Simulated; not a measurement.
**Geometry relaxation, with input and output: Al$_{16}$N$_{16}$O (part 1 of 4)**

System: Al$_{16}$N$_{16}$O (slab, 33 atoms in the cell).
Method: DFT PBE, scalar-relativistic, plane waves, PAW, PAW set soft_1, spin-polarised.

The structure derives from an entry of the Crystallography Open Database. The input holds or restrains some coordinates. Forces given for the steps count only the free coordinates. Figures and captions count atoms from 1; the log counts them from 0 in places.

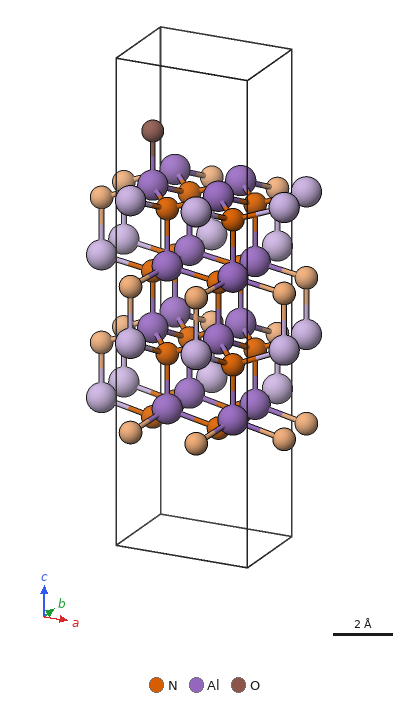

*The starting structure (ball-and-stick view of the cell of the calculation, with the vacuum cut short, seen slightly off an axis; neighbours outside the cell are drawn fainter). An atom can appear more than once, as a periodic image.*

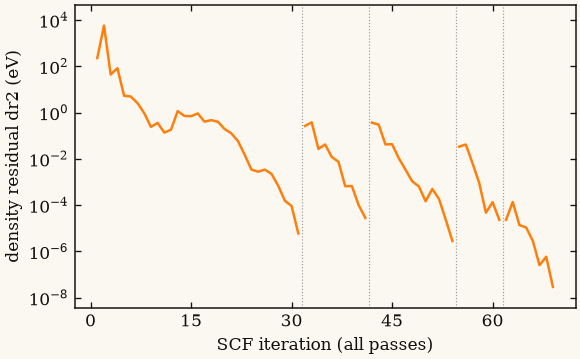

*Convergence of the self-consistent field: density residual dr2 against the SCF iteration. The dotted lines part the SCF passes of the relaxation: geometry steps, rejected trials and re-solves on a re-selected basis.*

The 5 passes take 7 to 31 iterations each, 69 in all.

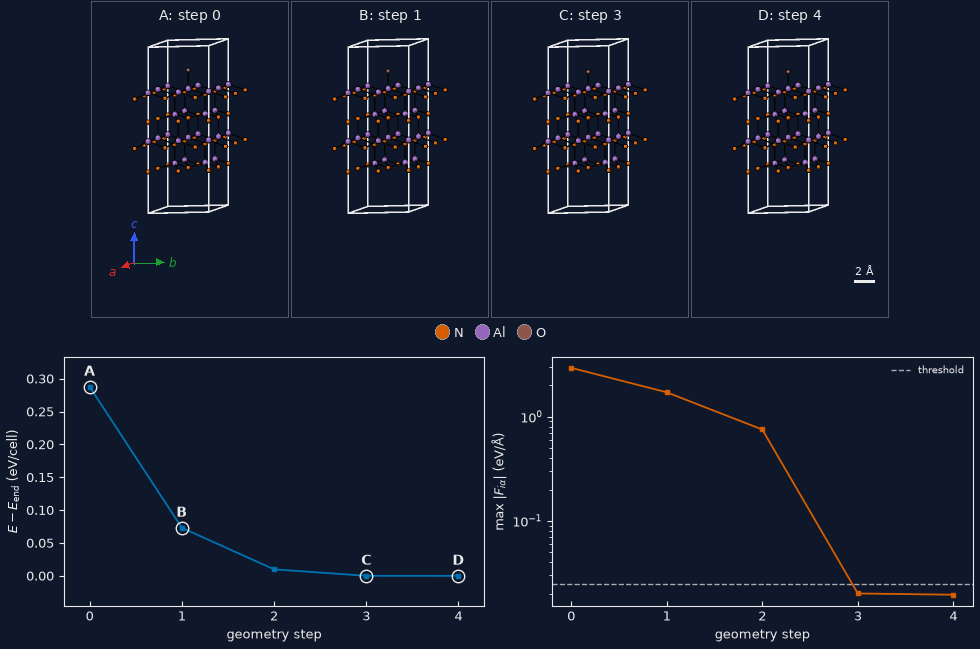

*Frames of the restrained relaxation (ball-and-stick view of the cell of the calculation, with the vacuum cut short (origin shifted), with bonded neighbours outside it, seen slightly off an axis) above the curves, on which the letters mark them (the first geometry is step 0 here and step 1 in the log).*

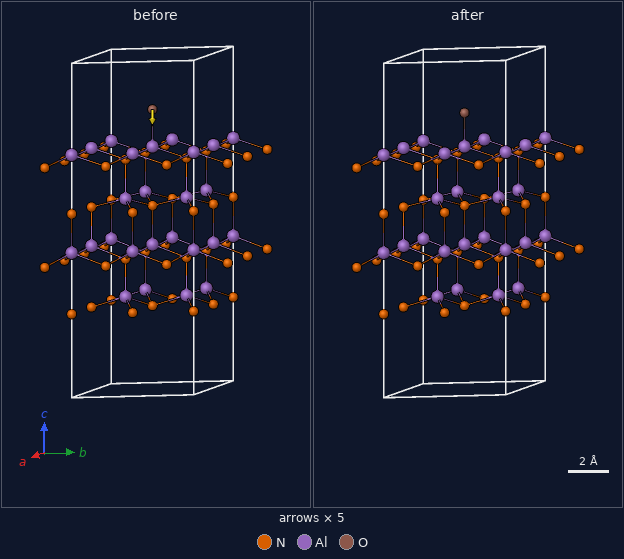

*Before (left) and after (right) the restrained relaxation, at one scale (ball-and-stick view of the cell of the calculation, with the vacuum cut short (origin shifted), with bonded neighbours outside it, seen slightly off an axis). The yellow arrows give the displacements, magnified 5 times.*

Over 4 geometry steps the energy falls by 0.288 eV per cell of the calculation. The largest force component goes from 2.9 to 0.02 eV/Å. The atom that moves furthest is O33 (0.17 Å). Al and N stay in place. The lattice vectors keep their values. Among the contacts that change: Al29–O33 1.880 → 1.711 Å. (Atoms are counted from 1 in the order of the input.)

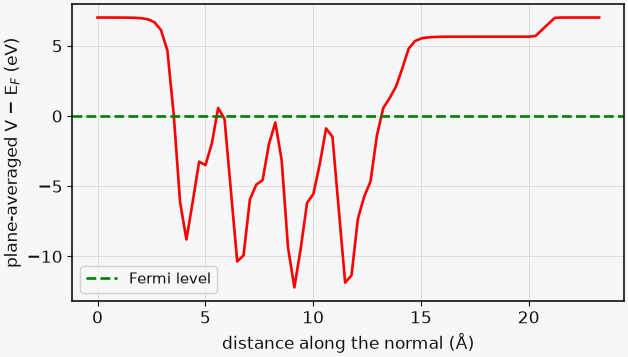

*Plane average of the electrostatic potential energy of an electron across the cell, from the Fermi level.*

The vacuum level lies 5.65 eV above the Fermi level on the upper side and 7.02 eV on the lower.

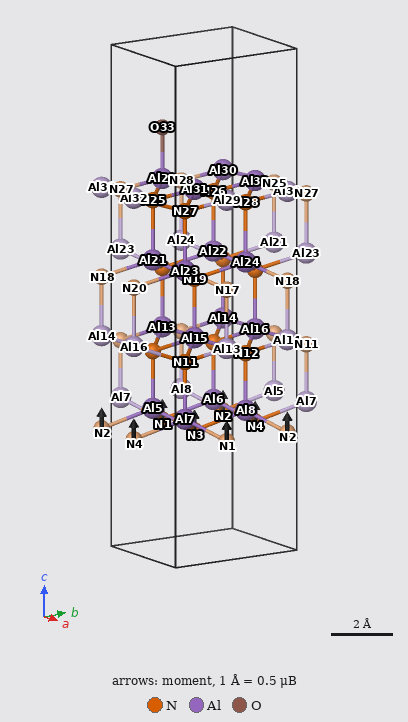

*Magnetic moments of the sites as black arrows (ball-and-stick view of the cell of the calculation, with the vacuum cut short, seen slightly off an axis; neighbours outside the cell are drawn fainter; atoms are numbered from 1 in the order of the input); small moments hardly show. The run is collinear, so the axis drawn is arbitrary.*

Site moments: N1, N2, N3, N4 (0.35 μB). They are counted near the atoms and needn't add up to the moment of the cell.

The input that produced these results follows, with the program's output.

Input file
```yaml
crystal:
  lattice:
    - [6.2595366893, 0.0, 0.0]
    - [-3.1297683446, 5.4209177888, 0.0]
    - [0.0, 0.0, 23.5626209146]
  atoms:
    - { symbol: "N", position: [0.1666666667, 0.3333333333, 0.1697604021] }
    - { symbol: "N", position: [0.1666666667, 0.8333333333, 0.1697604021] }
    - { symbol: "N", position: [0.6666666667, 0.3333333333, 0.1697604021] }
    - { symbol: "N", position: [0.6666666667, 0.8333333333, 0.1697604021] }
    - { symbol: Al, position: [0.3333333333, 0.1666666667, 0.1949840282] }
    - { symbol: Al, position: [0.3333333333, 0.6666666667, 0.1949840282] }
    - { symbol: Al, position: [0.8333333333, 0.1666666667, 0.1949840282] }
    - { symbol: Al, position: [0.8333333333, 0.6666666667, 0.1949840282] }
    - { symbol: "N", position: [0.3333333333, 0.1666666667, 0.276227829] }
    - { symbol: "N", position: [0.3333333333, 0.6666666667, 0.276227829] }
    - { symbol: "N", position: [0.8333333333, 0.1666666667, 0.276227829] }
    - { symbol: "N", position: [0.8333333333, 0.6666666667, 0.276227829] }
    - { symbol: Al, position: [0.1666666667, 0.3333333333, 0.3014514551] }
    - { symbol: Al, position: [0.1666666667, 0.8333333333, 0.3014514551] }
    - { symbol: Al, position: [0.6666666667, 0.3333333333, 0.3014514551] }
    - { symbol: Al, position: [0.6666666667, 0.8333333333, 0.3014514551] }
    - { symbol: "N", position: [0.1666666667, 0.3333333333, 0.385099471] }
    - { symbol: "N", position: [0.1666666667, 0.8333333333, 0.385099471] }
    - { symbol: "N", position: [0.6666666667, 0.3333333333, 0.385099471] }
    - { symbol: "N", position: [0.6666666667, 0.8333333333, 0.385099471] }
    - { symbol: Al, position: [0.3333333333, 0.1666666667, 0.4057058484] }
    - { symbol: Al, position: [0.3333333333, 0.6666666667, 0.4057058484] }
    - { symbol: Al, position: [0.8333333333, 0.1666666667, 0.4057058484] }
    - { symbol: Al, position: [0.8333333333, 0.6666666667, 0.4057058484] }
    - { symbol: "N", position: [0.3333333333, 0.1666666667, 0.4903967409] }
    - { symbol: "N", position: [0.3333333333, 0.6666666667, 0.4903967409] }
    - { symbol: "N", position: [0.8333333333, 0.1666666667, 0.4903967409] }
    - { symbol: "N", position: [0.8333333333, 0.6666666667, 0.4903967409] }
    - { symbol: Al, position: [0.1666666667, 0.3333333333, 0.5119388441] }
    - { symbol: Al, position: [0.1666666667, 0.8333333333, 0.5119388441] }
    - { symbol: Al, position: [0.6666666667, 0.3333333333, 0.5119388441] }
    - { symbol: Al, position: [0.6666666667, 0.8333333333, 0.5119388441] }
    - { symbol: O, position: [0.1666666667, 0.3333333333, 0.5917262331], spin: 2.0 }
basis:
  ecutwfc: 420
kpoints:
  mp_grid: { grid: [6, 6, 1] }
hamiltonian:
  xc: pbe
  pseudopotentials: { kind: paw, paw: { folder: soft_1 } }
scf:
  occupations: { method: gaussian, width: 0.05 }
output:
  forces: true
  eigenvalues: true
  populations: true
magnetization:
  spin_polarized: true
relax:
  adjacent_minimum: "off"
  f_tol: 0.025
  max_steps: 16
  constraints:
    - { sites: [0, 1, 2, 3, 4, 5, 6, 7, 8, 9, 10, 11, 12, 13, 14, 15, 16, 17, 18, 19, 20, 21, 22, 23, 24, 25, 26, 27, 28, 29, 30, 31] }
    - { sites: [32], fix: xy }
efield:
  axis: 3
  dipole_correction: true
  ramp_width: 0.04
```

Run as:
```bash
dft run input.yaml --threads 4 --pin off --max-ram 12288MiB --backend cpu --events-out ev --progress --plain --runs-dir out
```

Log
```
Engine: dft, aarch64-unknown-linux-gnu
Pseudopotentials: kind: paw
Pseudopotential: N, paw, valence charge 5, recommended cutoff 420 eV (normal), [file]
Pseudopotential: Al, paw, valence charge 3, recommended cutoff 420 eV (normal), [file]
Pseudopotential: O, paw, valence charge 6, recommended cutoff 420 eV (normal), [file]
Functional definition: PBE
  parameter kappa = 0.804
  parameter beta = 0.06672455060314922
  exchange = pbe_x(kappa = kappa, mu = beta*pi^2/3)
  correlation = pbe_c(beta = beta)
Crystal: 33 atoms, lattice volume = 799.537 Å³
Basis set: ecut = 420 eV, 15643 PW (Γ), exchange–correlation on 90×90×320 points (8 copies of the dense FFT grid, shifted against one another)
Bands: 101, of which v1, the nominal top of the filled ones, is band 67 counted from 1 (66 counted from 0)
Symmetry: 6 space group operations
k-points: 7 of 36 (time reversal used)
Non-local potential: N, projectors of the file, l = 0: 2, l = 1: 2, l = 2: 1
Non-local potential: Al, projectors of the file, l = 0: 2, l = 1: 2, l = 2: 1
Non-local potential: O, projectors of the file, l = 0: 2, l = 1: 2, l = 2: 1
PAW form: soft (Blöchl's): semilocal exchange-correlation on the pseudo side does not see the compensation charge
PAW one-centre angular grid: N, 110 points (default); XC on 64 Gauss nodes
PAW one-centre angular grid: Al, 110 points (default); XC on 64 Gauss nodes
PAW one-centre angular grid: O, 110 points (default); XC on 64 Gauss nodes
Initial density: superposition of atomic densities (neutral atoms: chi_scale 0, normalization atom)
Starting moments: Σ|m| = 2 μB on 1 of 33 sites
Initial wavefunctions: pseudopotential atomic-orbital guess
Functional: x = pbe(κ = 0.804, μ = 0.2195149727645171), c = pbe(β = 0.06672455060314922)
```

Timing: a run of the PBE relaxation behind this (33 atoms in its input) took 3.5 min of wall time on 4 threads of Intel Xeon Platinum 8375C (Ice Lake), with a peak memory of 2.4 GiB. The host was shared with other jobs. The program was a development build.
